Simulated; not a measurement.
# Atoms in SrC₂

SrC₂ (space group R3̄m, No. 166), a = 4.993 Å and c = 6.924 Å. This is the relaxed structure, by r²SCAN.

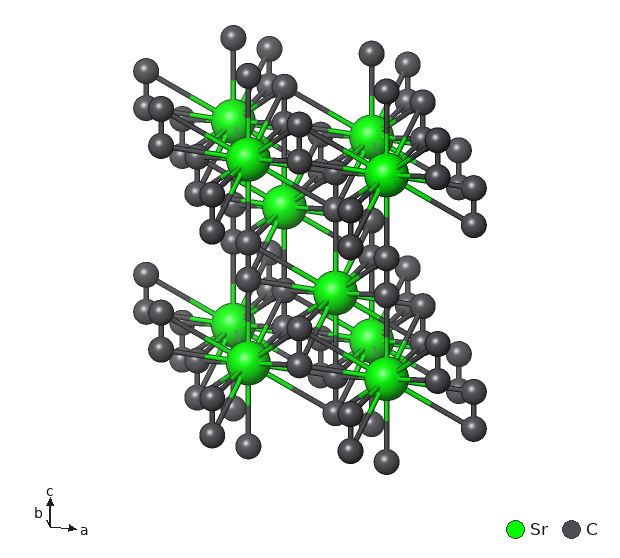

Atoms beyond the cell are drawn where they complete the neighbours of those inside.

Around each Sr lie fourteen C, eight at 2.83–2.93 Å and six at 3.39 Å. Each C is bound to one C and seven Sr. Taken together, the bonds run through the whole crystal in three dimensions.

The conventional cell holds 3 formula units in 149.5 Å³, which makes a density of 3.72 g/cm³. Whether SrC₂ takes this structure at room conditions isn't tested here.

Cost of the run (cell relaxation, r2SCAN, SrC2, 3 atoms, k-mesh 9×9×9, cutoff 500 eV): 8.1 s of wall time on 4 threads of Arm Neoverse V1, shared host.
